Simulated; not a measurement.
**Charge state +2 of Sb_Ca in CaO (Fm-3m)**

How does the lattice of CaO (Fm-3m) respond to Sb_Ca at charge +2, and which states lie at the filling edge? The model is a cell of 54 host atoms with 1 Ca taken out and 1 Sb put in.

Main program and level: unnamed code; plane-wave PAW DFT, r2SCAN; relaxation and single points of a defect supercell at fixed charge in a uniform background.

### 1. The structure

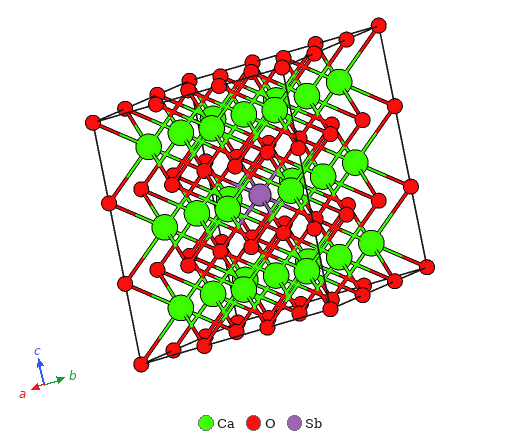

The starting structure, seen slightly off an axis (calcium green, oxygen red, antimony purple). Bonds to atoms that aren't drawn are left out. Some periodic images of atoms are drawn too.

The cell holds 54 atoms: 26 Ca, 27 O and 1 Sb. Its edges and angles: a = 10.173 Å, b = 10.173 Å, c = 10.173 Å, α = 60.0°, β = 60.0°, γ = 60.0°. It derives from CaO (space group Fm-3m). Nearest the centre at fractional (0.667, 0.667, 0.333): Sb51 at 0.00 Å, O28 at 2.40 Å, O44 at 2.40 Å, O32 at 2.40 Å, O34 at 2.40 Å, O46 at 2.40 Å, O50 at 2.40 Å, Ca21 at 3.39 Å. The cell carries charge +2.

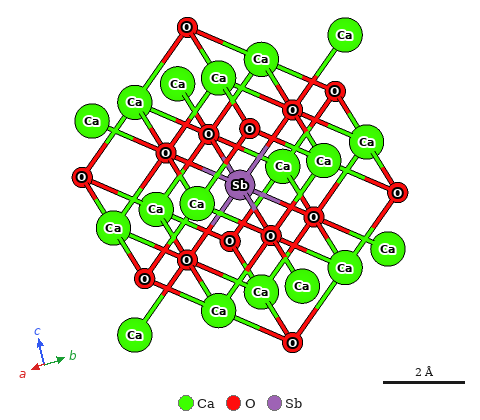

The atoms within 5 Å of the centre.

Known beforehand: the electronic dielectric constant, 3.85, and the static one, 16.67, computed on the host (DFPT, PBEsol, on the r2SCAN cell), and a cell off the functional's own equilibrium shifts the ionic part.

The cell's shortest repeat is 10.2 Å.

The total moment is held at 1 μB.

### 2. Relaxing the atoms, r2SCAN

Random displacements of about 0.05 Å break the site symmetry at the start, so that the relaxation can reach a distorted minimum if there is one. Forces are taken at one point at (¼, ¼, ¼). The cell holds 2 electrons fewer than the neutral one, with a uniform background that keeps it neutral on the whole. The electron count is odd, so at least one spin is unpaired; this run locks the moment at 1 μB.

qp2_M1.relax/input.yaml reads:

```yaml
crystal:
  lattice:
    - [0.0, 7.19307716, 7.19307716]
    - [7.19307716, 0.0, 7.19307716]
    - [7.19307716, 7.19307716, 0.0]
  atoms:
    - { symbol: Ca, position: [0.0, 0.0, 0.0] }
    - { symbol: O, position: [0.16666667, 0.16666667, 0.16666667] }
    - { symbol: Ca, position: [0.0, 0.0, 0.33333333] }
    - { symbol: O, position: [0.16666667, 0.16666667, 0.5] }
    - { symbol: Ca, position: [0.0, 0.0, 0.66666667] }
    - { symbol: O, position: [0.16666667, 0.16666667, 0.83333333] }
    - { symbol: Ca, position: [0.0, 0.33333333, 0.0] }
    - { symbol: O, position: [0.16666667, 0.5, 0.16666667] }
    - { symbol: Ca, position: [0.0, 0.33333333, 0.33333333] }
    - { symbol: O, position: [0.16666667, 0.5, 0.5] }
    - { symbol: Ca, position: [0.0, 0.33333333, 0.66666667] }
    - { symbol: O, position: [0.16666667, 0.5, 0.83333333] }
    - { symbol: Ca, position: [0.0, 0.66666667, 0.0] }
    - { symbol: O, position: [0.16666667, 0.83333333, 0.16666667] }
    - { symbol: Ca, position: [0.0, 0.66666667, 0.33333333] }
    - { symbol: O, position: [0.16666667, 0.83333333, 0.5] }
    - { symbol: Ca, position: [0.0, 0.66666667, 0.66666667] }
    - { symbol: O, position: [0.16666667, 0.83333333, 0.83333333] }
    - { symbol: Ca, position: [0.33333333, 0.0, 0.0] }
    - { symbol: O, position: [0.5, 0.16666667, 0.16666667] }
    - { symbol: Ca, position: [0.33333333, 0.0, 0.33333333] }
    - { symbol: O, position: [0.5, 0.16666667, 0.5] }
    - { symbol: Ca, position: [0.33333333, 0.0, 0.66666667] }
    - { symbol: O, position: [0.5, 0.16666667, 0.83333333] }
    - { symbol: Ca, position: [0.33333333, 0.33333333, 0.0] }
    - { symbol: O, position: [0.5, 0.5, 0.16666667] }
    - { symbol: Ca, position: [0.33333333, 0.33333333, 0.33333333] }
    - { symbol: O, position: [0.5, 0.5, 0.5] }
    - { symbol: Ca, position: [0.33333333, 0.33333333, 0.66666667] }
    - { symbol: O, position: [0.5, 0.5, 0.83333333] }
    - { symbol: Ca, position: [0.33333333, 0.66666667, 0.0] }
    - { symbol: O, position: [0.5, 0.83333333, 0.16666667] }
    - { symbol: Ca, position: [0.33333333, 0.66666667, 0.33333333] }
    - { symbol: O, position: [0.5, 0.83333333, 0.5] }
    - { symbol: Ca, position: [0.33333333, 0.66666667, 0.66666667] }
    - { symbol: O, position: [0.5, 0.83333333, 0.83333333] }
    - { symbol: Ca, position: [0.66666667, 0.0, 0.0] }
    - { symbol: O, position: [0.83333333, 0.16666667, 0.16666667] }
    - { symbol: Ca, position: [0.66666667, 0.0, 0.33333333] }
    - { symbol: O, position: [0.83333333, 0.16666667, 0.5] }
    - { symbol: Ca, position: [0.66666667, 0.0, 0.66666667] }
    - { symbol: O, position: [0.83333333, 0.16666667, 0.83333333] }
    - { symbol: Ca, position: [0.66666667, 0.33333333, 0.0] }
    - { symbol: O, position: [0.83333333, 0.5, 0.16666667] }
    - { symbol: Ca, position: [0.66666667, 0.33333333, 0.33333333] }
    - { symbol: O, position: [0.83333333, 0.5, 0.5] }
    - { symbol: Ca, position: [0.66666667, 0.33333333, 0.66666667] }
    - { symbol: O, position: [0.83333333, 0.5, 0.83333333] }
    - { symbol: Ca, position: [0.66666667, 0.66666667, 0.0] }
    - { symbol: O, position: [0.83333333, 0.83333333, 0.16666667] }
    - { symbol: Sb, position: [0.66666667, 0.66666667, 0.33333333] }
    - { symbol: O, position: [0.83333333, 0.83333333, 0.5] }
    - { symbol: Ca, position: [0.66666667, 0.66666667, 0.66666667] }
    - { symbol: O, position: [0.83333333, 0.83333333, 0.83333333] }
  host:
    repeats: [3, 3, 3]
    atoms:
      - { symbol: Ca, position: [0.0, 0.0, 0.0] }
      - { symbol: O, position: [0.5, 0.5, 0.5] }
total_charge: 2
basis:
  ecutwfc: 500
  xc_grid: 2
hamiltonian:
  xc: r2scan
  pseudopotentials: { kind: paw, paw: { folder: soft_1 } }
kpoints:
  mp_grid: { grid: [1, 1, 1], shift: [0.25, 0.25, 0.25] }
magnetization:
  spin_polarized: true
  initial_magnetization: 1
  spin_locking: { lock_magnetization: hard }
scf:
  occupations: { method: fixed }
  max_iter: 80
output:
  forces: true
  charged_corrections:
    epsilon: 3.85
    static_epsilon: 16.67
    defect_position: [0.666667, 0.666667, 0.333333]
relax:
  f_tol: 0.02
  max_steps: 80
  random_displacement: { amplitude: 0.05, seed: 1114 }
checkpoint:
  write: "../qp2_M1.relax.run"
  compress: false
  write_wavefunctions: true
  write_every: 100000
```

The run is started by

```console
$ dft run input.yaml --threads 4 --pin off --max-ram 15073MiB --backend cpu --events-out ev --progress --plain --runs-dir out
```

Numbers of over 12 decimals in the logs are rounded to 6 here.

Log:

```text
[... repeated set-up lines and file paths are left out, and long positions are rounded to six places ...]
Warning: This run holds its total moment fixed (magnetization.spin_locking.lock_magnetization: hard) and mixes its density by anderson or broyden (scf.mixing.algorithm, typed or taken by auto). [...]
Engine: dft, aarch64-unknown-linux-gnu
Pseudopotentials: kind: paw
Pseudopotential: Ca, paw, valence charge 10, recommended cutoff 500 eV (meta_gga), soft_1/Ca.paw
Pseudopotential: O, paw, valence charge 6, recommended cutoff 500 eV (meta_gga), soft_1/O.paw
Pseudopotential: Sb, paw, valence charge 15, recommended cutoff 500 eV (meta_gga), soft_1/Sb.paw
Functional definition: r2SCAN
  parameter k0 = 0.174
  parameter k1 = 0.065
  parameter a1 = 4.9479
  exchange = r2scan_x(k0 = k0, k1 = k1, a1 = a1)
  correlation = r2scan_c
Crystal: 54 atoms, lattice volume = 744.345 Å³
Basis set: ecut = 500 eV, 18883 PW (Γ), exchange–correlation on 150×150×150 points (8 copies of the dense FFT grid, shifted against one another)
Bands: 272, of which v1, the nominal top of the filled ones, is band 218 counted from 1 (217 counted from 0)
Symmetry: 1 space group operations
k-points: 1
Non-local potential: Ca, projectors of the file, l = 0: 3, l = 1: 2, l = 2: 2
Non-local potential: O, projectors of the file, l = 0: 2, l = 1: 2, l = 2: 1
Non-local potential: Sb, projectors of the file, l = 0: 2, l = 1: 2, l = 2: 2, l = 3: 1
PAW form: soft (Blöchl's): semilocal exchange-correlation on the pseudo side does not see the compensation charge
PAW frozen core: Ca, regenerated for the run's functional (the file was generated under x = pbe(κ = 0.804, μ = 0.219515), c = pbe(β = 0.066725))
PAW frozen core: O, regenerated for the run's functional (the file was generated under x = pbe(κ = 0.804, μ = 0.219515), c = pbe(β = 0.066725))
PAW frozen core: Sb, regenerated for the run's functional (the file was generated under x = pbe(κ = 0.804, μ = 0.219515), c = pbe(β = 0.066725))
PAW one-centre angular grid: Ca, 302 points (default); XC on 160 Gauss nodes
PAW one-centre angular grid: O, 302 points (default); XC on 160 Gauss nodes
PAW one-centre angular grid: Sb, 590 points (default); XC on 160 Gauss nodes
Initial density: superposition of atomic densities (chi_scale 0.1, normalization cell, long waves kept (reshape's long-wave potential 0.28 eV rms))
Starting moments: Σ|m| = 1 μB on 54 of 54 sites
Initial wavefunctions: pseudopotential atomic-orbital guess
Functional: x = r2scan, c = r2scan; τ floored in thin density (d = 2e-4 eV/Å³)
SCF iter   1: F=—  HF=-69345.512773 eV  |F-HF|=—  |Δ(HF+E_count)|=         —  Δρ=4.49e-2 (↑4.25e-2 ↓4.49e-2)  dr2=8.29e1  dr2_τ=3.63e-1  dr2_m=6.24e-2  M=1.000 μB ∫|m|=1.071 μB  β_m=1.20  ethr=3.10e-3  ⟨swp⟩=5.0  Hψ=1666  notcnv=0  defer=108
preconditioner: auto → Resta (q_TF=auto, 2.495 Å⁻¹)  ε∞=3.1  [insulator: Δε(μ)=0.247 eV  Ē_g=18.485 eV  n_scr=180 (ndim 8)  ℏωp=26.6 eV  f_vac=0.000  ε∞_Penn≈3.1]
spin=Collinear: Resta preconditioning applied to the charge; magnetization (m = ρ↑ − ρ↓) channel mixes plain (no charge-response kernel on spin).
SCF iter   2: F=—  HF=-69333.719182 eV  |F-HF|=—  |Δ(HF+E_count)|=    1.18e1  Δρ=2.14e-2 (↑2.13e-2 ↓2.14e-2)  dr2=2.44e1  dr2_τ=2.04e-1  dr2_m=9.91e-3  M=1.000 μB ∫|m|=1.163 μB  β_m=1.20  ethr=3.10e-3  ⟨swp⟩=7.0  Hψ=1693  notcnv=0  defer=106  κ⁻¹=1.0e0(r=1)
SCF iter   3: F=—  HF=-69329.664082 eV  |F-HF|=—  |Δ(HF+E_count)|=    4.06e0  Δρ=1.23e-2 (↑1.23e-2 ↓1.22e-2)  dr2=7.13e0  dr2_τ=6.00e-2  dr2_m=2.63e-3  M=1.000 μB ∫|m|=1.197 μB  β_m=1.20  ethr=3.10e-3  ⟨swp⟩=7.5  Hψ=1325  notcnv=0  defer=102  κ⁻¹=8.5e-2(r=2)
SCF iter   4: F=—  HF=-69329.711833 eV  |F-HF|=—  |Δ(HF+E_count)|=   4.78e-2  Δρ=5.49e-3 (↑5.49e-3 ↓5.48e-3)  dr2=7.59e-1  dr2_τ=1.28e-2  dr2_m=2.81e-3  M=1.000 μB ∫|m|=1.233 μB  β_m=1.20  ethr=1.64e-3  ⟨swp⟩=6.0  Hψ=923  notcnv=0  defer=103  κ⁻¹=9.0e-3(r=3)
SCF iter   5: F=—  HF=-69329.810460 eV  |F-HF|=—  |Δ(HF+E_count)|=   9.86e-2  Δρ=3.57e-3 (↑3.57e-3 ↓3.56e-3)  dr2=3.02e-1  dr2_τ=5.37e-3  dr2_m=2.17e-4  M=1.000 μB ∫|m|=1.223 μB  β_m=1.20  ethr=1.74e-4  ⟨swp⟩=2.0  Hψ=777  notcnv=0  defer=105  κ⁻¹=2.3e-3(r=4)
SCF iter   6: F=—  HF=-69329.876252 eV  |F-HF|=—  |Δ(HF+E_count)|=   6.58e-2  Δρ=1.07e-3 (↑1.06e-3 ↓1.07e-3)  dr2=2.28e-2  dr2_τ=6.00e-4  dr2_m=4.37e-4  M=1.000 μB ∫|m|=1.238 μB  β_m=1.20  ethr=6.95e-5  ⟨swp⟩=3.0  Hψ=839  notcnv=0  defer=105  κ⁻¹=4.1e-4(r=5)
SCF iter   7: F=—  HF=-69329.882676 eV  |F-HF|=—  |Δ(HF+E_count)|=   6.42e-3  Δρ=5.12e-4 (↑4.92e-4 ↓5.12e-4)  dr2=4.28e-3  dr2_τ=1.21e-4  dr2_m=3.11e-5  M=1.000 μB ∫|m|=1.241 μB  β_m=1.20  ethr=5.24e-6  ⟨swp⟩=2.5  Hψ=671  notcnv=0  defer=105  κ⁻¹=1.3e-4(r=6)
SCF iter   8: F=—  HF=-69329.885490 eV  |F-HF|=—  |Δ(HF+E_count)|=   2.81e-3  Δρ=2.69e-4 (↑2.69e-4 ↓2.66e-4)  dr2=1.07e-3  dr2_τ=3.84e-5  dr2_m=3.59e-6  M=1.000 μB ∫|m|=1.242 μB  β_m=1.20  ethr=9.84e-7  ⟨swp⟩=2.0  Hψ=931  notcnv=0  defer=105  κ⁻¹=1.9e-5(r=7)
SCF iter   9: F=—  HF=-69329.886246 eV  |F-HF|=—  |Δ(HF+E_count)|=   7.56e-4  Δρ=1.21e-4 (↑1.21e-4 ↓1.21e-4)  dr2=1.83e-4  dr2_τ=8.01e-6  dr2_m=1.41e-6  M=1.000 μB ∫|m|=1.241 μB  β_m=1.20  ethr=2.46e-7  ⟨swp⟩=2.0  Hψ=884  notcnv=0  defer=105  κ⁻¹=3.1e-6(r=8)
[...]
relax step   4: F+E_penalty+E_count = -69331.73599020 eV  Δ(F+E_penalty+E_count) = -9.162e-6 eV  max|allowed force component| = 5.759e-2 eV/Å  Δτ_max = 0.0000 Å  (7 SCF iters, accepted)
[...]
relax step   5: F+E_penalty+E_count = -69331.73772353 eV  Δ(F+E_penalty+E_count) = -1.733e-3 eV  max|allowed force component| = 1.615e-2 eV/Å  Δτ_max = 0.0054 Å  (7 SCF iters, accepted)
NSCF: frozen V_eff on 1 k-points
the band table was solved once a step of the walk had ended and its energy, with any forces and stress, was formed, with the checks that follow a solve (2488 applications of the Hamiltonian). They found nothing against the state; [...]
iter 1 solved again at ethr=1.11e-11 eV; its pass at ethr=3.10e-3 eV (dr2=4.82e-8 eV) is discarded
SCF iter   1: F=—  HF=-69331.737724 eV  |F-HF|=—  |Δ(HF+E_count)|=         —  Δρ=1.98e-6 (↑1.98e-6 ↓1.85e-6)  dr2=4.81e-8  dr2_τ=1.65e-9  dr2_m=2.34e-10  M=1.000 μB ∫|m|=1.179 μB  β_m=1.20  ethr=1.11e-11  ⟨swp⟩=1.0  Hψ=1510  notcnv=0
SCF iter   2: F=-69331.737724 eV  HF=-69331.737724 eV  |F-HF|=1.14e-8  |Δ(HF+E_count)|=   1.08e-8  Δρ=1.40e-6 (↑1.38e-6 ↓1.40e-6)  dr2=2.73e-8  dr2_τ=8.76e-10  dr2_m=9.82e-12  M=1.000 μB ∫|m|=1.179 μB  ethr=1.11e-11  ⟨swp⟩=3.0  Hψ=1094  notcnv=0
SCF 6 converged in 2 iterations: F = -69331.737724 eV  dr2 = 2.73e-8
NSCF: frozen V_eff on 1 k-points
the band table was solved once a step of the walk had ended and its energy, with any forces and stress, was formed, with the checks that follow a solve (1777 applications of the Hamiltonian). They found nothing against the state; [...]
SCF converged after 2 iterations
Stability not checked: this state was not tested for a lower state beside it, because the mixer in use, unlike msr1, does not test its closes by its own steps (another_mixer; see scf.mixing.algorithm and scf.lower_state_search)
Magnetization: 1.0000 μB (218.0000 up, 217.0000 down)
Absolute magnetization: 1.1412 μB (∫|ρ↑−ρ↓|, with the PAW one-centre terms)
Spin contamination: 0.0025 ħ² per cell (⟨S²⟩ above its minimum at these occupations)
Per-site moments (μB) at R_I (Å): [(0.00332451, 0.979381), (-6.513052980317307e-5, 0.982824), (-2.194836903933325e-5, 0.990989), [... 51 left out ...]
Free energy (F): -69331.737724 eV
Harris-Foulkes:  -69331.737724 eV  (|F-HF|=1.14e-8)
Internal energy: -69331.737724 eV  (E = F + TS)
E sigma→0 (E₀):  -69331.737724 eV
Fermi energy:    9.438051 (↑ 9.438051, ↓ 7.555363) eV
--- Per-component energies (eV) ---
  E_band       = -3068.173202
  E_kinetic    = 11396.520130
  E_local      = -24925.809766  (includes V_loc(G=0)·N_el)
  E_nonlocal   = 4110.215942
  E_hartree    = 8426.106329
  E_xc         = -5349.336456
  E_vxc        = -7584.914474  (∫ρ·V_xc dr)
  E_paw        = -31656.582688  (= ΣΔE_a)
  E_vpaw       = -3382.889354  (= ΣTr[D̂ρ^β])
  E_aug_tail   = 0.007266  (compensation charges beyond the density's cutoff)
  E_vtau       = 466.483804  (kinetic-family band-sum trace: ∫τ·v_τ [+ j·A + Jᵃ·Aᵃ] dr)
  E_ewald      = -31326.764823
  E_core_change = -6.093657  (= ΣΔE_core)
  E_smearing   = -0.000000  (= −TS)
  E_closure    = -0.000000  (closes the sum)
  E_deformation_potential = 38.691034  (in the stress; not in F)
  Σ components = -69331.737724   (vs F -69331.737724, Δ=0.00e0)
--- Forces (eV/Å), atoms counted from 1 ---
  atom   1  Ca    -0.00275682     0.00008977     0.00276168
  atom   2  O      0.00990528    -0.00614158    -0.00528321
  [... 25 atoms left out ...]
  atom  28  O      0.00670150     0.00278983    -0.00610061
  [... 3 atoms left out ...]
  atom  32  O      0.00801543    -0.00640736     0.00306774
  atom  33  Ca    -0.00128973     0.00045928    -0.00287233
  atom  34  O     -0.00250619    -0.00163164    -0.00192686
  atom  35  Ca    -0.00450911    -0.00179600    -0.00334056
  [... 8 atoms left out ...]
  atom  44  O     -0.01035194     0.00196146     0.00192069
  atom  45  Ca    -0.00028862     0.00679825     0.00237238
  atom  46  O      0.00142741    -0.00275698    -0.00389681
  [... 3 atoms left out ...]
  atom  50  O      0.00038344     0.00106206     0.00131490
  atom  51  Sb     0.00014159    -0.00565942     0.01616894
  [... 3 atoms left out ...]
  max |Σ_I F_I| component: 2.40e-2 eV/Å
--- Charged-cell corrections in eV (Makov–Payne, q = +2.000 e, ε = 16.670) ---
  F (periodic)     = -69331.737724  (uncorrected; the corrections below are reported, never added to it)
  E_corr1          = +0.550589  (monopole, q²α_M/2εL)
  F Makov-Payne    = -69331.187134  (F + E_corr1; no measured alignment; for a localised charge, not one spread in a band: unchecked)
  no potential alignment in this run, which stands beside a crystal: run the host's input off dft write-host-input, and read the two finished runs by dft place-levels (neither reads a slab, a wire or a sheet, whose cell leaves a vacuum)
--- Band table (eV) ---
  k-point 0 ↑: bands = ["-31.5131", "-31.4749", "-31.4716", "-31.4710", [... 264 left out ...] "16.0544", "16.0549", "16.0857", "16.1213"]
  k-point 0 ↓: bands = ["-31.5082", "-31.4700", "-31.4666", "-31.4660", [... 264 left out ...] "16.0624", "16.0628", "16.0917", "16.1276"]
--- Relaxed structure (5 steps of the walk, 5 accepted, 0 SCFs on fresh bases) ---
  F+E_penalty+E_count = -69331.73772353 eV   max|allowed force component| = 1.615e-2 eV/Å
  atoms:
    - { symbol: Ca, position: [0.002119, 0.001309, -0.001596] }
    - { symbol: O, position: [0.167333, 0.166137, 0.165757] }
    [... 25 atoms left out ...]
    - { symbol: O, position: [0.513771, 0.512751, 0.486834] }
    [... 3 atoms left out ...]
    - { symbol: O, position: [0.514151, 0.819170, 0.180373] }
    - { symbol: Ca, position: [0.330442, 0.666294, 0.333398] }
    - { symbol: O, position: [0.511900, 0.821155, 0.488445] }
    - { symbol: Ca, position: [0.330603, 0.666500, 0.670015] }
    [... 8 atoms left out ...]
    - { symbol: O, position: [0.819933, 0.513394, 0.180655] }
    - { symbol: Ca, position: [0.667004, 0.329555, 0.333422] }
    - { symbol: O, position: [0.821929, 0.511185, 0.488161] }
    [... 3 atoms left out ...]
    - { symbol: O, position: [0.821384, 0.820501, 0.178846] }
    - { symbol: Sb, position: [0.666992, 0.665925, 0.333270] }
    [... 3 atoms left out ...]
```

Wall time 3.4 min (4 threads of Arm Neoverse V1, shared host); peak memory 3.2 GiB.

Relaxation path:

| step | energy less that of the first step (eV) | largest force component (eV/Å) |
| --- | --- | --- |
| 1 | 0.0000 | 1.8524 |
| 2 | -1.0373 | 1.3745 |
| 3 | -1.8496 | 0.0575 |
| 4 | -1.8496 | 0.0576 |
| 5 | -1.8513 | 0.0161 |

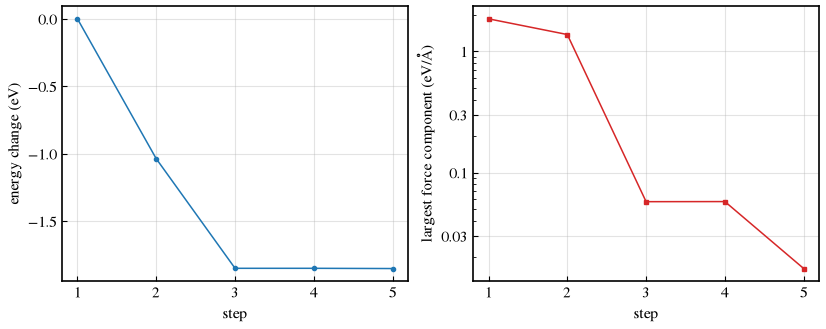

Energy and largest force along the relaxation.

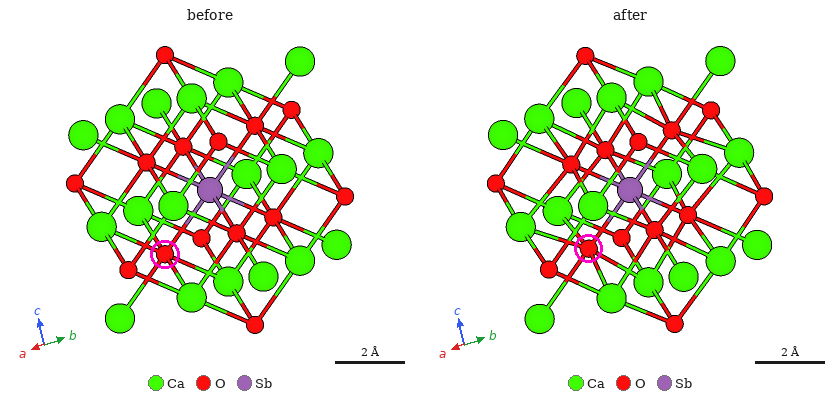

Before and after: the atoms that start within 5 Å of the centre. O44, which moves most, is ringed if it is among them.

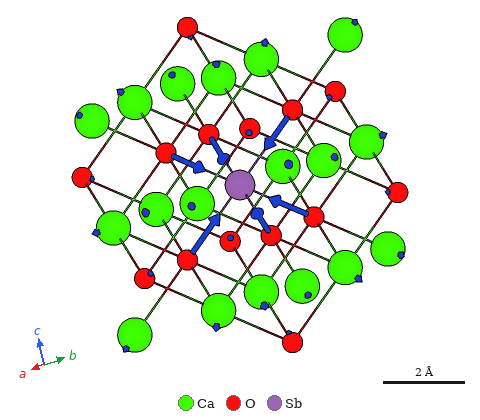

Displacements in the relaxation from the typed sites near the centre, exaggerated, the mean shift taken out; the longest in the cell stands for 0.20 Å.

The atoms that moved most (Å, from the sites as typed, ahead of the random displacement, the mean shift of all atoms taken out):

| atom | dx | dy | dz | length |
| --- | --- | --- | --- | --- |
| O44 | 0.199 | 0.000 | 0.000 | 0.199 |
| O32 | -0.002 | 0.196 | 0.000 | 0.196 |
| O28 | -0.001 | 0.000 | 0.191 | 0.191 |
| O50 | -0.003 | -0.003 | -0.178 | 0.179 |
| O46 | -0.003 | -0.172 | -0.002 | 0.172 |
| O34 | -0.169 | -0.002 | -0.002 | 0.169 |
| Ca49 | -0.025 | -0.026 | 0.000 | 0.036 |
| Ca45 | -0.025 | -0.001 | -0.025 | 0.035 |

The largest force component ends at 0.0161 eV/Å, within the tolerance of 0.02 eV/Å. The energy fell by 1.85 eV, counted from the randomly displaced start.

Neighbours of Sb51 at the end:

| atom | distance (Å) |
| --- | --- |
| O44 | 2.195 |
| O32 | 2.199 |
| O28 | 2.204 |
| O50 | 2.222 |
| O46 | 2.229 |
| O34 | 2.233 |
| Ca45 | 3.421 |
| Ca33 | 3.421 |
| Ca49 | 3.422 |
| Ca47 | 3.422 |
| Ca9 | 3.423 |
| Ca15 | 3.424 |
| Ca35 | 3.424 |
| Ca13 | 3.424 |
| Ca37 | 3.424 |
| Ca21 | 3.425 |

(Part 1 of 2 ends here.)

[Logs are printed without paths, hosts, clocks, repeated set-up lines and the standing remarks that a program may print on its own settings, such as how far it seeks lower states.]

[Hosts, paths, dates, database ids (printed as entryN), source tags and the programs' standing remarks are cut or masked in the printed files.]

[A defect's name tells the site on which it was built; relaxed atoms can leave that site.]

[For some hosts the program warned that the k-mesh of the response run may be too coarse for force constants and the static dielectric constant; such warnings are not shown here.]
